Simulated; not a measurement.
# Simulated XPS, UPS and emission spectra of PtSe2, part 2 of 4

Aim: the valence spectrum of PtSe2 from He I to hard X-rays, and which orbitals make each feature.

From the literature, measured:
- Band energy, bulk type-II Dirac point on Gamma-A at kz = 0.37 c*, against Fermi level: -1.48 eV (ARPES; single crystal cleaved in situ; 20 K). “Experimental evidence of type-II Dirac fermions in PtSe2”, 2017, arxiv:1703.04242.

DFT, PBE, plane-wave PAW, default files, scalar-relativistic (the session's first sound run).

So far. Step 2 (The base run): The DOS rests on a finite mesh, so a small value at the Fermi level is uncertain. At the Fermi level the DOS is 0.39 states/eV a cell, and on the broadened curves Se 4p holds 65 % of the total there.

The database entry behind the starting cell has ideal inner coordinates that were not refined, so it need not match the best structure at ambient conditions.

**3. With spin–orbit coupling**

This step: DFT, PBE, plane-wave PAW, default files, with spin-orbit coupling.

Spin–orbit coupling splits and shifts levels of heavy atoms, so the bands are solved again with spinors.

File input.yaml:

```yaml
crystal:
  lattice:
    - [3.724, 0.0, 0.0]
    - [-1.862, 3.2250786037, 0.0]
    - [0.0, 0.0, 5.062]
  atoms:
    - { symbol: Pt, position: [0.0, 0.0, 0.0] }
    - { symbol: Se, position: [0.6666666667, 0.3333333333, 0.75] }
    - { symbol: Se, position: [0.3333333333, 0.6666666667, 0.25] }
kpoints:
  mp_grid: { grid: [12, 12, 6] }
  band_path:
    path:
      - [[0.0, 0.0, 0.0], [0.5, 0.0, 0.0], [0.333333, 0.333333, 0.0], [0.0, 0.0, 0.0], [0.0, 0.0, 0.5], [0.5, 0.0, 0.5], [0.333333, 0.333333, 0.5], [0.0, 0.0, 0.5]]
      - [[0.5, 0.0, 0.5], [0.5, 0.0, 0.0]]
      - [[0.333333, 0.333333, 0.5], [0.333333, 0.333333, 0.0]]
    npoints: 10
scf:
  occupations: { method: fermi_dirac, width: 0.02 }
  n_extra_bands: 20
hamiltonian:
  xc: pbe
  pseudopotentials: { kind: paw_fr }
output:
  forces: true
  stress: true
  dos:
    projected: true
    de: 0.05
    e_range: [-28, 12]
    nscf_kmesh: { grid: [18, 18, 10] }
    method: { smearing: { sigma: 0.08, scheme: gaussian } }
  fatbands: true
magnetization:
  noncollinear: true
  spin_orbit: true
```

Run with:

```
$ dft run input.yaml --threads 2 --pin off --max-ram 4096MiB --backend cpu --events-out ev --progress --plain --runs-dir out
```

Numbers of over 12 decimals in the logs are rounded to 6 here.

The log of the run:

```text
[...]
non-collinear run that drives no moment, with spin-orbit: no starting moment large enough to seed its density (crystal.atoms[].spin), no starting occupations that ask for one, no magnetisation constraint and no magnetic field, so the semilocal B_xc is pinned to zero
Crystal: 3 atoms, lattice volume = 60.796 Å³
Basis set: ecut = 420 eV, 1205 PW (Γ), exchange–correlation on 50×50×72 points (8 copies of the dense FFT grid, shifted against one another)
Bands: 70, of which v1, the nominal top of the filled ones, is band 50 counted from 1 (49 counted from 0)
Symmetry: 12 space group operations + 12 with time reversal
[...]
k-points: 100 of 864
Projection manifold: j_resolved (fully-relativistic pseudo-atomic orbitals)
[...]
SCF iter   1: F=—  HF=-23497.333427 eV  |F-HF|=—  |Δ(HF+E_count)|=         —  Δρ=5.32e-2  dr2=8.05e-1  dr2_m=0.00e0 (ungated)  ethr=3.10e-3  |M|=0.00e0 ∫|m|=0.00e0 μB  |m|>n=0.0e0 m-floor=0.0e0 τ_xc=0.0e0  β_m=0.30  ⟨swp⟩=6.1  Hψ=14967  notcnv=0  defer=528
[...]
spin=Noncollinear: Kerker preconditioning applied to the charge; magnetization (m_x, m_y, m_z) channels mix plain (no charge-response kernel on spin).
SCF iter   2: F=—  HF=-23497.252399 eV  |F-HF|=—  |Δ(HF+E_count)|=   8.10e-2  Δρ=3.64e-2  dr2=3.59e-1  dr2_m=0.00e0 (ungated)  ethr=1.61e-3  |M|=0.00e0 ∫|m|=0.00e0 μB  |m|>n=0.0e0 m-floor=0.0e0 τ_xc=0.0e0  β_m=0.57  ⟨swp⟩=2.0  Hψ=4327  notcnv=0  defer=1322
[...]
SCF iter  10: F=-23497.189009 eV  HF=-23497.189009 eV  |F-HF|=9.69e-9  |Δ(HF+E_count)|=   1.37e-7  Δρ=3.79e-6  dr2=8.03e-9  dr2_m=0.00e0 (ungated)  ethr=2.00e-10  |M|=0.00e0 ∫|m|=0.00e0 μB  |m|>n=0.0e0 m-floor=0.0e0 τ_xc=0.0e0  ⟨swp⟩=9.8  Hψ=16108  notcnv=0
SCF 1 converged in 10 iterations: F = -23497.189009 eV  dr2 = 8.03e-9
[...]
NSCF: frozen V_eff on 93 k-points
[...]
SCF converged after 10 iterations
Magnetization: |M| = 0.0000 μB,  M = (+0.0000, +0.0000, +0.0000) μB
Absolute magnetization: 0.0000 μB (∫|m|)
  site 0: m = (+0.0000, +0.0000, +0.0000) μB, |m| = 0.0000 μB  (R = 1.03 Å)
  site 1: m = (+0.0000, +0.0000, +0.0000) μB, |m| = 0.0000 μB  (R = 1.03 Å)
  site 2: m = (+0.0000, +0.0000, +0.0000) μB, |m| = 0.0000 μB  (R = 1.03 Å)
Free energy (F): -23497.189009 eV
[...]
Internal energy: -23497.187745 eV  (E = F + TS)
E sigma→0 (E₀):  -23497.188377 eV
Entropy (-TS):   -0.001264 eV (-0.421 meV/atom)
Fermi energy:    13.451813 eV
[...]
--- Forces (eV/Å), atoms counted from 1 ---
  atom   1  Pt    -0.00000000     0.00000000     0.00000000
  atom   2  Se     0.00000000    -0.00000000    -0.56896450
  atom   3  Se    -0.00000000     0.00000000     0.56896450
  max |Σ_I F_I| component: 2.63e-31 eV/Å
--- Stress (GPa, compression-positive) ---
        7.941413      -0.000000      -0.000000
       -0.000000       7.941413       0.000000
       -0.000000       0.000000       6.193490
  P = ⅓ Tr σ = 7.3588 GPa (73.588 kbar)
--- Band table (eV; the first three rows and the last of 100) ---
  k-point 0: bands = [... 46 lower, 12.4876, 12.4876, 13.7705, 13.7705, 14.7538, 14.7538, 14.8621, 14.8621, ... 16 higher]
  k-point 1: bands = [... 46 lower, 12.3551, 12.3551, 13.1450, 13.1450, 14.9748, 14.9748, 15.0569, 15.0569, ... 16 higher]
  k-point 2: bands = [... 46 lower, 12.1205, 12.1205, 12.1302, 12.1302, 15.4018, 15.4018, 15.4614, 15.4614, ... 16 higher]
  k-point 99: bands = [... 46 lower, 10.7860, 10.7860, 11.0034, 11.0034, 15.3076, 15.3076, 15.3943, 15.3943, ... 16 higher]
```

It took 4.6 min on 2 threads of Arm Neoverse V2, shared host; peak memory 1.4 GiB; 9.2 min of CPU time.

Numbers from this step:

```
free energy                                    : -23497.1890 eV
energy at zero smearing                        : -23497.1884 eV
smearing term TS                               : 0.001264 eV
Fermi energy                                   : 13.45 eV
pressure                                       : 7.359 GPa
share of occupied states in no projected shell : 0.0096 of the occupied states in the window
DOS at the Fermi level                         : 0.6926 states/eV/cell
```

The electronic bands at the labelled points (eV, zero at the Fermi level; # counts the bands kept):

```
    point    #15    #16    #17    #18    #19    #20   #21   #22
        Γ  -0.93  -0.93   0.35   0.35   1.33   1.33  1.44  1.44
        M  -3.35  -3.35  -2.85  -2.85   0.62   0.62  2.27  2.27
        K  -2.04  -2.04  -1.83  -1.83  -0.09  -0.09  0.06  0.06
        Γ  -0.93  -0.93   0.35   0.35   1.33   1.33  1.44  1.44
        A  -1.77  -1.77  -1.39  -1.39   2.20   2.20  2.26  2.26
        L  -3.00  -3.00  -1.45  -1.45   0.92   0.92  1.48  1.48
        H  -2.63  -2.63  -2.42  -2.42   1.89   1.89  1.98  1.98
        A  -1.77  -1.77  -1.39  -1.39   2.20   2.20  2.26  2.26
jump to L  -3.00  -3.00  -1.45  -1.45   0.92   0.92  1.48  1.48
        M  -3.35  -3.35  -2.85  -2.85   0.62   0.62  2.27  2.27
jump to H  -2.63  -2.63  -2.42  -2.42   1.89   1.89  1.98  1.98
        K  -2.04  -2.04  -1.83  -1.83  -0.09  -0.09  0.06  0.06
```

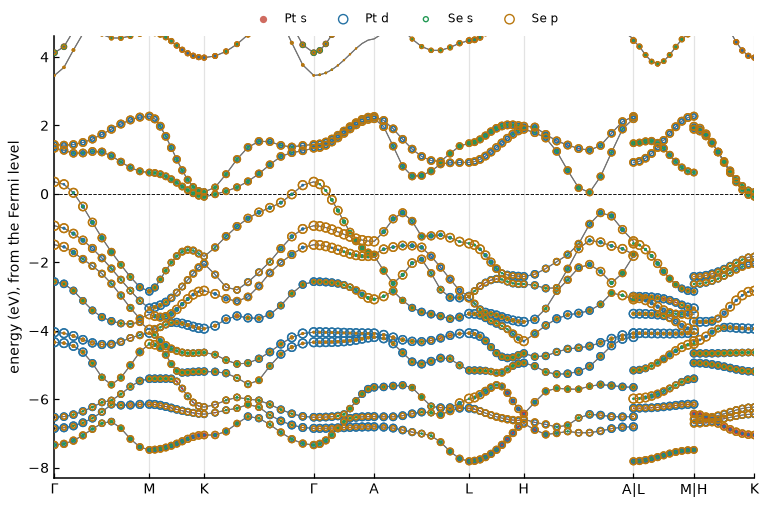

Electronic bands along the path; dots are coloured as in the legend, and their area grows with the weight.

This run's widths, added to any smearing of the DOS itself: Gaussian 0.1 eV, Lorentzian 0.1 eV plus 0.03 an eV of depth. The intensity by binding energy, zero at the Fermi level; values in % of the maximum within 13 eV:

```
binding energy (eV)  60 eV  1486.7 eV  5950 eV  8047.8 eV
                  0   3.42       5.05     4.63       4.66
                  2   35.4       47.4     43.3       43.0
                  4   46.1       45.8     45.6       45.4
                  6   58.5       66.2     64.8       65.2
                  8   4.13       5.22     5.17       5.31
                 10  0.790       1.15     1.36       1.50
                 12  0.886       2.10     3.10       3.71
                 14   14.6       42.6     66.4       80.9
                 16  0.822       2.80     4.50       5.55
```

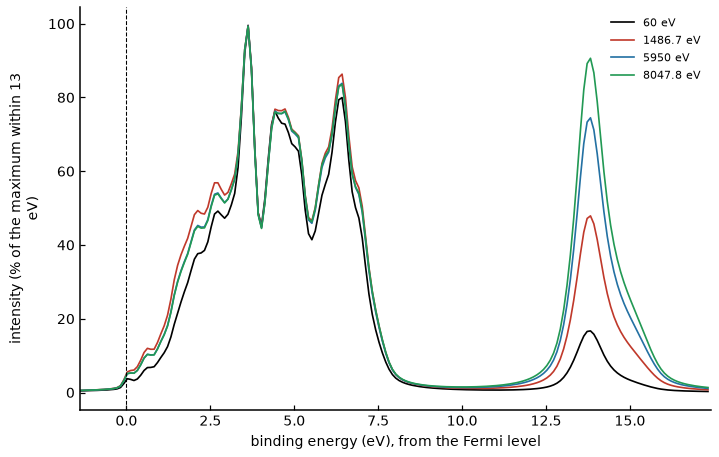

Intensity against binding energy.

Maxima picked by a test of local sharpness, so broad peaks and shoulders can be missing; peaks within 0.45 eV of a curve's cut are left out. Valence peaks, by row:

```
photon energy (eV)  binding energy (eV)  height (% of the maximum within 13 eV)  main shell  its share (%)
                60                 13.8                                   16.81       Se 4s           50.4
                60                  6.4                                   80.74       Pt 5d          97.05
                60                  4.7                                   73.02       Pt 5d          97.18
                60                  4.4                                   76.37       Pt 5d          98.03
                60                  3.6                                     100       Pt 5d          98.06
                60                  2.7                                    49.3       Pt 5d           95.9
              1487                 13.8                                   48.11       Se 4s          83.24
              1487                  6.4                                   87.01       Pt 5d          77.76
              1487                  4.7                                   77.05       Pt 5d          79.52
              1487                 4.45                                   77.16       Pt 5d          83.53
              1487                  3.6                                     100       Pt 5d          84.67
              1487                 2.65                                   57.23       Pt 5d          70.73
              1487                  2.1                                   49.39       Pt 5d          61.48
              1487                 0.65                                   12.07       Se 4p          53.65
              5950                 13.8                                   74.79       Se 4s          88.79
              5950                  6.4                                   84.54       Pt 5d          82.13
              5950                  4.7                                   76.26       Pt 5d          82.47
              5950                 4.45                                   76.55       Pt 5d          86.41
              5950                  3.6                                     100       Pt 5d           86.9
              5950                  2.7                                   54.33       Pt 5d          77.12
              5950                 2.15                                   45.31       Pt 5d          69.39
              5950                 0.65                                   10.45       Pt 5d          50.89
              8048                 13.8                                      91       Se 4s          90.63
              8048                  6.4                                   84.26       Pt 5d          81.54
              8048                  4.7                                   76.41       Pt 5d          81.43
              8048                 4.45                                   76.36       Pt 5d          85.72
              8048                  3.6                                     100       Pt 5d          85.99
              8048                  2.7                                   54.09       Pt 5d          76.65
              8048                 2.15                                   45.05       Pt 5d          69.06
              8048                 0.65                                   10.42       Pt 5d          50.48
```

Spectra as before, but with a recipe of its own (widths, and in some runs the light), which changes peak heights and what is resolved: Gaussian 0.1 eV, Lorentzian 0.1 eV plus 0.03 times the binding energy, unpolarised light, analyser at 90°, Fermi edge at 300 K; some photon energies differ too.

The two runs compared:

```
                               quantity  this run  base run  difference
DOS at the Fermi level (states/eV/cell)    0.6926    0.3934       0.299
```

**4. With RPBE**

This step: DFT, RPBE, plane-wave PAW, default files, scalar-relativistic.

The run is repeated with RPBE on the same cell, to see how much the levels hang on the functional.

Changes to input.yaml since step 3:

```diff
@@ -19,6 +19,6 @@
   occupations: { method: fermi_dirac, width: 0.02 }
-  n_extra_bands: 20
+  n_extra_bands: 10
 hamiltonian:
-  xc: pbe
-  pseudopotentials: { kind: paw_fr }
+  xc: rpbe
+  pseudopotentials: { kind: paw }
 output:
@@ -31,6 +31,2 @@
     nscf_kmesh: { grid: [18, 18, 10] }
-    method: { smearing: { sigma: 0.08, scheme: gaussian } }
   fatbands: true
-magnetization:
-  noncollinear: true
-  spin_orbit: true
```

The log of the run:

```text
[...]
Crystal: 3 atoms, lattice volume = 60.796 Å³
Basis set: ecut = 420 eV, 1205 PW (Γ), exchange–correlation on 50×50×72 points (8 copies of the dense FFT grid, shifted against one another)
Bands: 35, of which v1, the nominal top of the filled ones, is band 25 counted from 1 (24 counted from 0)
Symmetry: 12 space group operations
[...]
k-points: 100 of 864
[...]
SCF iter   1: F=—  HF=-23487.956853 eV  |F-HF|=—  |Δ(HF+E_count)|=         —  Δρ=2.99e-3  dr2=2.85e-3  ethr=1.77e-3  ⟨swp⟩=6.0  Hψ=14665  notcnv=0  defer=3
[...]
SCF iter   6: F=-23487.959159 eV  HF=-23487.959159 eV  |F-HF|=1.28e-8  |Δ(HF+E_count)|=   2.88e-8  Δρ=6.32e-6  dr2=2.52e-8  ethr=2.00e-10  ⟨swp⟩=8.7  Hψ=17255  notcnv=0
SCF 1 converged in 6 iterations: F = -23487.959159 eV  dr2 = 2.52e-8
[...]
SCF converged after 6 iterations
Free energy (F): -23487.959159 eV
[...]
Internal energy: -23487.958047 eV  (E = F + TS)
E sigma→0 (E₀):  -23487.958603 eV
Entropy (-TS):   -0.001112 eV (-0.371 meV/atom)
Fermi energy:    13.512547 eV
[...]
--- Forces (eV/Å), atoms counted from 1 ---
  atom   1  Pt    -0.00000000    -0.00000000     0.00000000
  atom   2  Se     0.00000000    -0.00000000    -0.61360286
  atom   3  Se    -0.00000000     0.00000000     0.61360286
  max |Σ_I F_I| component: 2.31e-18 eV/Å
--- Stress (GPa, compression-positive) ---
       10.460867      -0.000000      -0.000000
       -0.000000      10.460867       0.000000
       -0.000000       0.000000       8.541304
  P = ⅓ Tr σ = 9.8210 GPa (98.210 kbar)
--- Band table (eV; the first three rows and the last of 100) ---
  k-point 0: bands = [... 21 lower, 10.8161, 12.3362, 12.3362, 13.8178, 14.8804, 14.8804, 17.1041, 17.7586, ... 6 higher]
  k-point 1: bands = [... 21 lower, 10.7967, 12.2140, 12.2140, 13.2020, 15.0897, 15.0897, 17.3176, 18.3681, ... 6 higher]
  k-point 2: bands = [... 21 lower, 10.6859, 11.9995, 11.9995, 12.1568, 15.5068, 15.5068, 17.8859, 19.3695, ... 6 higher]
  k-point 99: bands = [... 21 lower, 9.2502, 9.7136, 10.8852, 10.8852, 15.4290, 15.4290, 19.9833, 20.7645, ... 6 higher]
```

Run time: 20 s. Hardware: 2 threads; peak memory 0.55 GiB; 40 s of CPU time.

This step gave:

* free energy: -23487.9592 eV
* energy at zero smearing: -23487.9586 eV
* smearing term TS: 0.001112 eV
* Fermi energy: 13.51 eV
* pressure: 9.821 GPa
* share of occupied states in no projected shell: 0.0091 of the occupied states in the window
* DOS at the Fermi level: 0.3521 states/eV/cell

Electronic bands along the path, in eV, zero at the Fermi level; # counts the bands kept:

```
    point     #6     #7     #8     #9    #10    #11   #12   #13
        Γ  -2.67  -1.15  -1.15   0.33   1.40   1.40  3.62  4.28
        M  -3.62  -3.60  -3.51  -3.05   0.63   2.29  4.76  5.84
        K  -3.87  -2.76  -1.92  -1.92  -0.01  -0.01  4.05  7.63
        Γ  -2.67  -1.15  -1.15   0.33   1.40   1.40  3.62  4.28
        A  -2.98  -1.78  -1.58  -1.58   2.24   2.24  4.80  6.35
        L  -3.61  -3.31  -2.93  -1.46   0.93   1.49  4.54  4.83
        H  -4.23  -3.77  -2.60  -2.60   1.95   1.95  6.50  7.28
        A  -2.98  -1.78  -1.58  -1.58   2.24   2.24  4.80  6.35
jump to L  -3.61  -3.31  -2.93  -1.46   0.93   1.49  4.54  4.83
        M  -3.62  -3.60  -3.51  -3.05   0.63   2.29  4.76  5.84
jump to H  -4.23  -3.77  -2.60  -2.60   1.95   1.95  6.50  7.28
        K  -3.87  -2.76  -1.92  -1.92  -0.01  -0.01  4.05  7.63
```

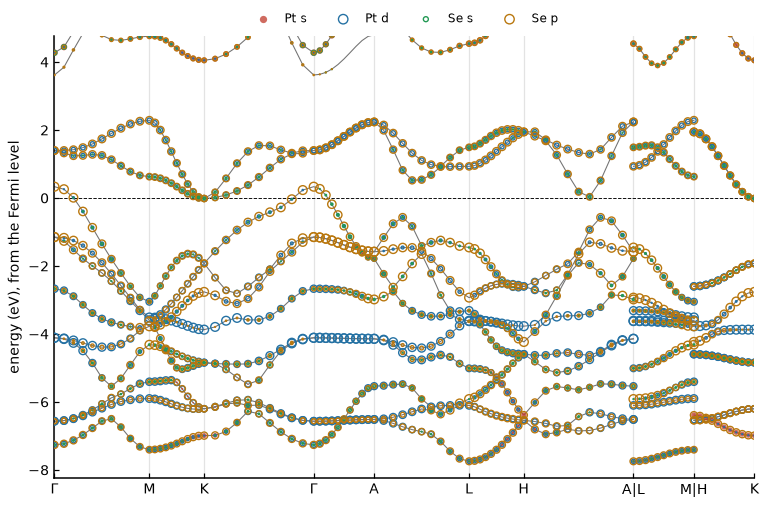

Electronic bands along the path; dots are coloured as in the legend, and their area grows with the weight.

The DOS has structure finer than the step of the table below, so its rows give means over 2 eV, whole bins alone (the curve runs from -17.2 to 9.47 eV). Peaks (eV: height): total -13.7: 5.04, -6.3: 5.00, -4.6: 5.12, -3.5: 7.72; Se 4p -6.8: 1.97, -6.3: 2.19, -2.0: 2.07, 1.5: 2.12; Pt 5d -6.8: 1.44, -6.2: 2.66, -4.6: 3.10, -3.5: 6.02; Pt 6s -6.9: 0.329, -5.7: 0.195, -3.5: 0.338, 4.7: 0.722; Se 4s -13.7: 4.40.

* holds the states left over by the projection beside any projected weight of its own. Table of DOS by E, zero at the Fermi level; means over each step; values in states/eV/cell:

```
E (eV)    total    Se 4p    Pt 5d    Pt 6s    Se 4s   Pt 6p*
   -16    0.177  0.00695  0.00126   0.0487    0.119   1.7e-4
   -14     1.82   0.0520    0.128   0.0829     1.55  0.00372
   -12  0.00595   4.0e-5   1.2e-4   3.2e-6  0.00574   1.3e-5
   -10        0        0        0        0        0        0
    -8    0.396    0.228   0.0964   0.0591   0.0102  0.00316
    -6     2.95     1.36     1.39    0.101   0.0786   0.0251
    -4     3.16    0.943     2.02   0.0786   0.0774   0.0337
    -2     2.24     1.45    0.688   0.0171   0.0366   0.0477
     0     1.00    0.644    0.282  0.00720   0.0407   0.0309
     2     1.25    0.856    0.331  0.00713   0.0191   0.0413
     4    0.690    0.160   0.0125    0.220   0.0165    0.281
     6     1.29    0.136   0.0110    0.216   0.0276    0.904
     8     2.10   0.0521  0.00969   0.0646  0.00769     1.97
```

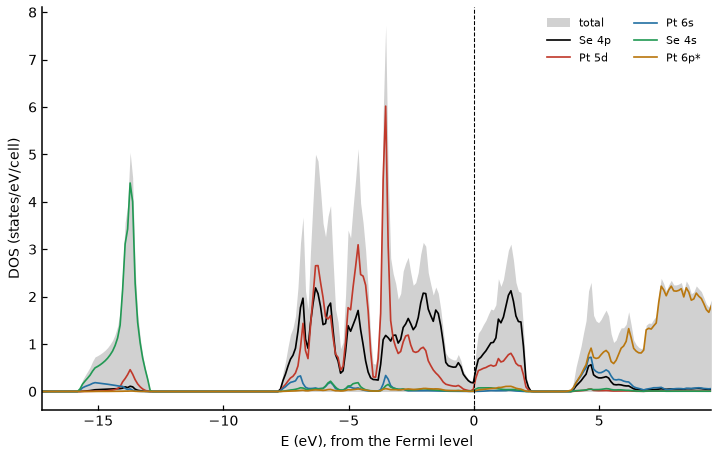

DOS, plotted against E.

Side by side:

```
                               quantity  this run  base run  difference
DOS at the Fermi level (states/eV/cell)    0.3521    0.3934     -0.0413
```

[end of part 2 of 4]

[Logs are printed without paths, hosts, clocks, repeated set-up lines and the standing remarks that a program may print on its own settings, such as how far it seeks lower states.]

[Hosts, paths, dates, database ids (printed as entryN), source tags and the programs' standing remarks are cut or masked in the printed files.]

[Maps of the electrostatic potential energy from the program leave out the sawtooth potential of an applied field or a dipole correction, so their vacuum need not be flat; work functions include it.]

[Peak lists hold at most the 14 tallest peaks of each spectrum; further lines can be left out.]
